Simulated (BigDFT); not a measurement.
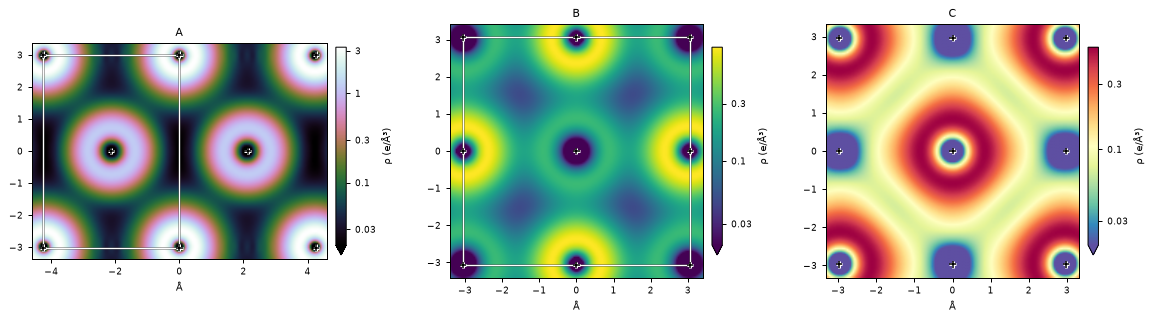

The valence pseudo-density of 3 systems, each on a plane through atoms (crosses mark nuclei in the plane).

These are results of BigDFT Kohn-Sham DFT of a periodic cell, PBE, GTH-PBE in BigDFT, not measurements.

System 1: CsAu, the (11̄0) plane of the conventional cell. Space group Pm-3m.

System 2: PbSe, the (001) plane of the conventional cell. Space group Fm-3m; computed pressure about 2 GPa in this cell.

```xyz
8
Lattice="4.3284 -4.3284 0.0000 4.3284 4.3284 0.0000 0.0000 0.0000 6.1213" Properties=species:S:1:pos:R:3 pbc="T T T"
Pb    2.1642   -2.1642    3.0606
Pb    2.1642    2.1642    3.0606
Pb    0.0000    0.0000    0.0000
Pb    4.3284    0.0000    0.0000
Se    2.1642   -2.1642    0.0000
Se    2.1642    2.1642    0.0000
Se    0.0000    0.0000    3.0606
Se    4.3284    0.0000    3.0606
```

System 3: MgTe, the (001) plane of the conventional cell. Space group Fm-3m; a structure from a database of computed crystals, not necessarily the ambient phase.

```
Te Mg
1.0
     4.20360   -4.20360    0.00000
     4.20360    4.20360    0.00000
     0.00000    0.00000    5.94479
Te Mg
4 4
Direct
  0.50000 0.00000 0.00000
  0.00000 0.50000 0.00000
  0.00000 0.00000 0.50000
  0.50000 0.50000 0.50000
  0.50000 0.00000 0.50000
  0.00000 0.50000 0.50000
  0.00000 0.00000 0.00000
  0.50000 0.50000 0.00000
```

Question: Which map belongs to which system?

Answer: Panel A is system 1, CsAu: the plane holds Au and Cs. Cs–Au (3.69 Å): ρ is about 0.07 e/Å³ halfway. Panel B is system 2, PbSe: the plane holds Pb and Se. Pb–Se (3.06 Å): ρ at the midpoint is about 0.19 e/Å³. Panel C is system 3, MgTe: the plane holds Te and Mg. Mg–Te (2.97 Å): ρ at the midpoint is about 0.22 e/Å³.

Cost: 3 timed runs behind this (PBE single point) took 2.7 to 9.5 min of wall time each, on one thread of Intel Xeon 6975P-C (Granite Rapids) or Intel Xeon Platinum 8259CL (Skylake/Cascade Lake). Launch command: `OMP_NUM_THREADS=1 bigdft`. The hosts were shared with other jobs, which can slow a run.
